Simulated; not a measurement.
# SrMn₂P₂: which moments are parallel?

SrMn₂P₂ in the trigonal space group P3̄m1. Collinear spins, PBEsol. Red arrows stand for moments up, blue ones for moments down; the arrows' direction in space is only a way to draw them. Other atoms are drawn small. Thin lines mark a cell that repeats in the calculation.

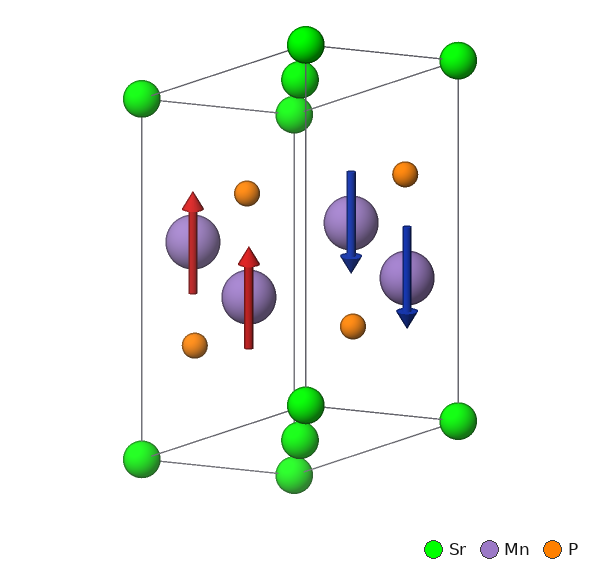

The Mn atoms carry 2.11 μB each, as the program attributes them to the atoms. Counted once each, as many moments point up as down, so the order is antiferromagnetic. Seen from any one Mn atom, of the 3 Mn at 2.74 Å, 1 is parallel and 2 antiparallel; of the 6 Mn at 3.85 Å, 2 are parallel and 4 antiparallel; all three Mn at 4.73 Å are parallel. One run doesn't tell whether another order has a lower energy.

Run time: 84 s on 8 threads of Arm Neoverse V1, shared host (SCF, PBEsol, spin-polarised, SrMn2P2, 10 atoms, k-mesh 13×13×13, cutoff 420 eV).
